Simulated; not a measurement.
**Field-gradient calculation of KCl**

The run: field-gradient calculation of KCl (2 atoms in the cell). Method and program: DFT, LDA, PAW with the program's default frozen-core files, scalar-relativistic, no spin polarisation.

The structure derives from an entry of the Crystallography Open Database. It belongs to a series of runs on one base structure; here: equal xy, yz and zx shear strains of -3 %, PAW files.

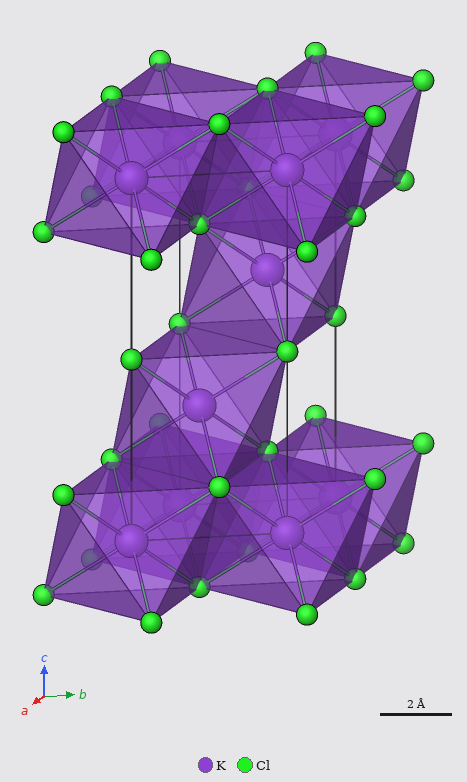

Fig. 1: The structure (polyhedral view of the cell 3 times as large as that of the calculation, set on its symmetry axes, seen slightly off an axis; polyhedra are completed across the faces of the cell).

Key numbers:

- outcome: converged
- space group (tolerance 0.01 Å): R-3m (166)
- electrons treated: 16
- free energy: −2544.2392 eV
- Fermi energy: 2.930 eV
- gap on the k-point mesh: 4.65 eV
- pressure: −2.09 GPa
- field gradient V_zz (10²¹ V/m²): K 0.31, Cl −0.41
- largest force (length of the vector): under 0.001 eV/Å
- hardware: 1 thread of Intel Xeon (Granite Rapids), 64 GiB of memory available, shared host
- wall time: 1.5 s
- peak memory: 0.37 GiB

Input file:
```yaml
crystal:
  lattice:
    - [-0.094683, 3.1087585, 3.1087585]
    - [3.1087585, -0.094683, 3.1087585]
    - [3.1087585, 3.1087585, -0.094683]
  atoms:
    - { symbol: K, position: [0.0, 0.0, 0.0] }
    - { symbol: Cl, position: [0.5, 0.5, 0.5] }
kpoints:
  mp_grid: { grid: [7, 7, 7] }
scf:
  occupations: { method: fermi_dirac, width: 0.03 }
hamiltonian:
  xc: lda
  pseudopotentials: { kind: paw }
output:
  forces: true
  stress: true
  eigenvalues: true
  efg: { contact_densities: true }
```

Launch command:
```bash
dft run input.yaml --threads 1 --pin off --max-ram 3072MiB --backend cpu --events-out ev --progress --plain --runs-dir out
```

Output:
```
Engine: dft, x86_64-unknown-linux-gnu
Pseudopotentials: kind: paw
Pseudopotential: K, paw, valence charge 9, recommended cutoff 420 eV (normal), K.paw
Pseudopotential: Cl, paw, valence charge 7, recommended cutoff 420 eV (normal), Cl.paw
Functional definition: SPW92
  exchange = slater_x
  correlation = pw_c
Crystal: 2 atoms, lattice volume = 62.833 Å³
Basis set: ecut = 420 eV, 1235 PW (Γ)
Bands: 12, of which v1, the nominal top of the filled ones, is band 8 counted from 1 (7 counted from 0)
Symmetry: 12 space group operations
Space group: R-3m (ITA 166), of the structure as read, at distance tolerance 4.0e-5 Å
k-points: 44 of 343
Non-local potential: K, projectors of the file, l = 0: 3, l = 1: 2, l = 2: 2
Non-local potential: Cl, projectors of the file, l = 0: 2, l = 1: 2, l = 2: 2
PAW form: soft (Blöchl's): semilocal exchange-correlation on the pseudo side does not see the compensation charge
PAW frozen core: K, regenerated for the run's functional, and the local potential with it (the file was generated under x = pbe(κ = 0.804, μ = 0.2195149727645171), c = pbe(β = 0.06672455060314922))
PAW frozen core: Cl, regenerated for the run's functional, and the local potential with it (the file was generated under x = pbe(κ = 0.804, μ = 0.2195149727645171), c = pbe(β = 0.06672455060314922))
PAW one-centre angular grid: K, 110 points (default); XC on 64 Gauss nodes
PAW one-centre angular grid: Cl, 110 points (default); XC on 64 Gauss nodes
Initial density: superposition of atomic densities (neutral atoms: chi_scale 0, normalization atom), corrected by the library's trained network
Initial wavefunctions: pseudopotential atomic-orbital guess
Functional: x = slater, c = lda
SCF iter   1: F=—  HF=-2544.247972 eV  |F-HF|=—  |Δ(HF+E_count)|=         —  Δρ=6.16e-3  dr2=2.37e-2  ethr=1.77e-3  ⟨swp⟩=5.9  Hψ=3354  notcnv=0
preconditioner: auto → none  [insulator: Δε(μ)=4.530 eV  Ē_g=14.814 eV  σ=0.030 eV  W_gap=1.00  n_scr=14 (ndim 8)  ℏωp=17.5 eV  f_vac=0.092  D(μ)=0.00/eV (n_scr^D=0)  ε∞_Penn≈2.4]
SCF iter   2: F=—  HF=-2544.239988 eV  |F-HF|=—  |Δ(HF+E_count)|=   7.98e-3  Δρ=2.82e-3  dr2=2.18e-3  ethr=1.48e-4  ⟨swp⟩=2.2  Hψ=1209  notcnv=0
SCF iter   3: F=—  HF=-2544.239322 eV  |F-HF|=—  |Δ(HF+E_count)|=   6.66e-4  Δρ=1.01e-3  dr2=3.52e-4  ethr=1.37e-5  ⟨swp⟩=2.4  Hψ=792  notcnv=0
SCF iter   4: F=—  HF=-2544.239212 eV  |F-HF|=—  |Δ(HF+E_count)|=   1.10e-4  Δρ=8.28e-5  dr2=3.33e-6  ethr=2.20e-6  ⟨swp⟩=2.2  Hψ=750  notcnv=0
SCF iter   5: F=—  HF=-2544.239212 eV  |F-HF|=—  |Δ(HF+E_count)|=   2.21e-7  Δρ=1.41e-5  dr2=2.93e-8  ethr=2.08e-8  ⟨swp⟩=3.0  Hψ=855  notcnv=0
SCF iter   6: F=-2544.239212 eV  HF=-2544.239212 eV  |F-HF|=1.03e-10  |Δ(HF+E_count)|=   8.32e-9  Δρ=8.40e-7  dr2=3.27e-10  ethr=1.83e-10  ⟨swp⟩=1.5  Hψ=1600  notcnv=0
SCF 1 converged in 6 iterations: F = -2544.239212 eV  dr2 = 3.27e-10
  greatest PAW one-centre occupation: 0.985 electrons in one spin orbital (limit 2), on the K atom at site 0 (counted from 0), in its partial waves of l = 0
```

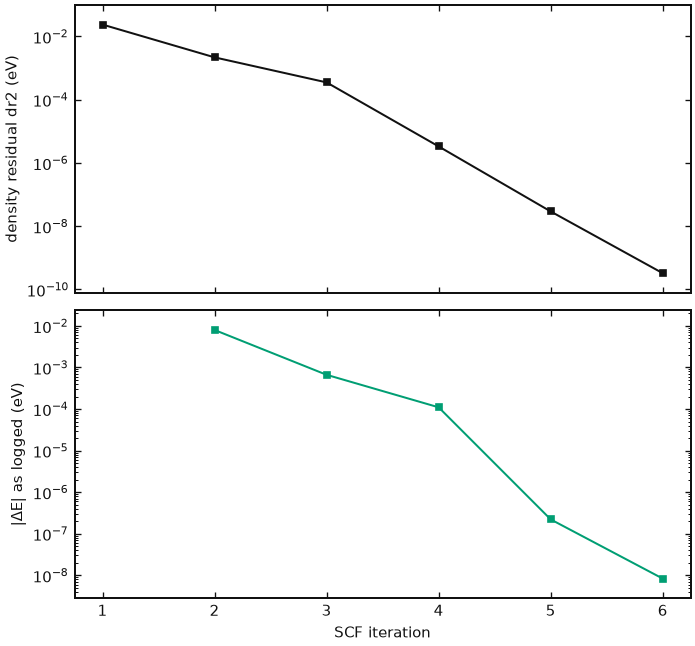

Fig. 2: Convergence of the self-consistent field: density residual dr2 and size of the energy change against the SCF iteration. The residual falls at every step.

```
SCF converged after 6 iterations
Free energy (F): -2544.239212 eV
Harris-Foulkes:  -2544.239212 eV  (|F-HF|=1.03e-10)
Internal energy: -2544.239212 eV  (E = F + TS)
E sigma→0 (E₀):  -2544.239212 eV
Fermi energy:    2.929515 eV
--- Per-component energies (eV) ---
  E_band       = -135.556693
  E_kinetic    = 414.604107
  E_local      = -840.399527  (includes V_loc(G=0)·N_el)
  E_nonlocal   = 45.488114
  E_hartree    = 279.240512
  E_xc         = -238.942331
  E_vxc        = -285.060793  (∫ρ·V_xc dr)
  E_paw        = -1367.903281  (= ΣΔE_a)
  E_vpaw       = -28.670118  (= ΣTr[D̂ρ^β])
  E_aug_tail   = 0.000095  (compensation charges beyond the density's cutoff)
  E_ewald      = -836.774893
  E_core_change = 0.447992  (= ΣΔE_core)
  E_smearing   = -0.000000  (= −TS)
  E_closure    = -0.000000  (closes the sum)
  Σ components = -2544.239212   (vs F -2544.239212, Δ=0.00e0)
--- Forces (eV/Å), atoms counted from 1 ---
  atom   1  K     -0.00000000     0.00000000     0.00000000
  atom   2  Cl     0.00000000     0.00000000     0.00000000
  max |Σ_I F_I| component: 2.10e-30 eV/Å
--- Stress (GPa, compression-positive) ---
       -2.089668       0.205112       0.205112
        0.205112      -2.089668       0.205112
        0.205112       0.205112      -2.089668
  P = ⅓ Tr σ = -2.0897 GPa (-20.897 kbar)
--- PAW observables at the nuclei: V_zz in 10²¹ V/m², potentials from the cell's mean, atoms counted from 1 ---
  atom   1  K  V_zz =    +0.307620   η = 0.0000   by run symmetry: allowed
            electrostatic potential = -2062.426096 V   contact ρ = 34516.601164 e/Å³
  atom   2  Cl V_zz =    -0.412188   η = 0.0000   by run symmetry: allowed
            electrostatic potential = -1772.779875 V   contact ρ = 23904.149466 e/Å³
--- Band table (eV; the first three rows and the last of 44) ---
  k-point 0: bands = ["-26.3740", "-11.5104", "-10.0315", "-10.0315", "-10.0315", "0.5093", "0.5093", "0.5909", "5.2422", "8.4742", "8.4742", "8.8769"]
  k-point 1: bands = ["-26.3720", "-11.5509", "-10.0341", "-10.0325", "-9.9808", "0.2598", "0.4438", "0.5185", "5.7282", "8.3746", "8.7222", "9.0882"]
  k-point 2: bands = ["-26.3674", "-11.6339", "-10.0398", "-10.0346", "-9.8743", "-0.2189", "0.3031", "0.3802", "6.7831", "8.3328", "9.4133", "9.7699"]
  k-point 43: bands = ["-26.3603", "-11.6333", "-10.0701", "-10.0500", "-9.8648", "-0.4612", "0.1092", "0.1366", "7.8085", "8.7654", "10.4687", "10.7025"]
```

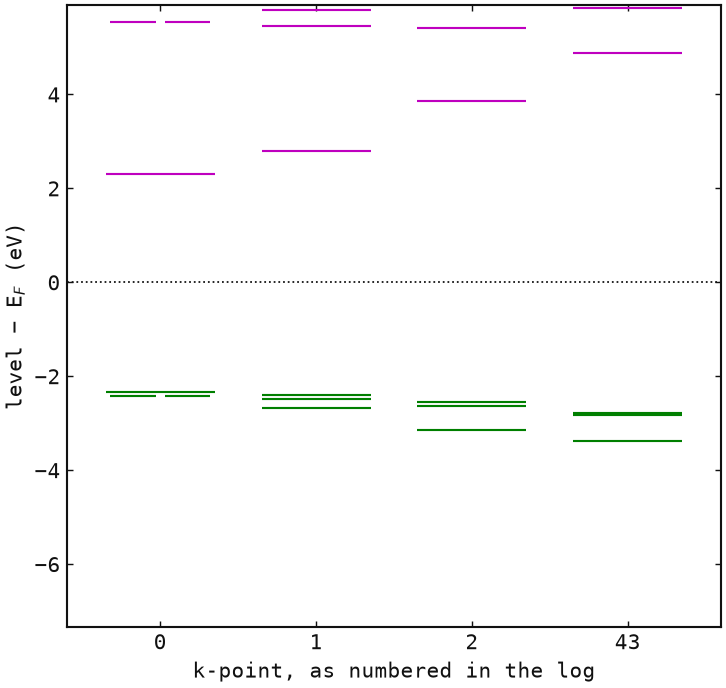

Fig. 3: Kohn–Sham levels near the Fermi level (dotted) at the few k-points that the log prints; levels within 0.02 eV of each other stand side by side. Among these points the highest filled and lowest empty levels are 4.65 eV apart, which is the gap on the mesh.
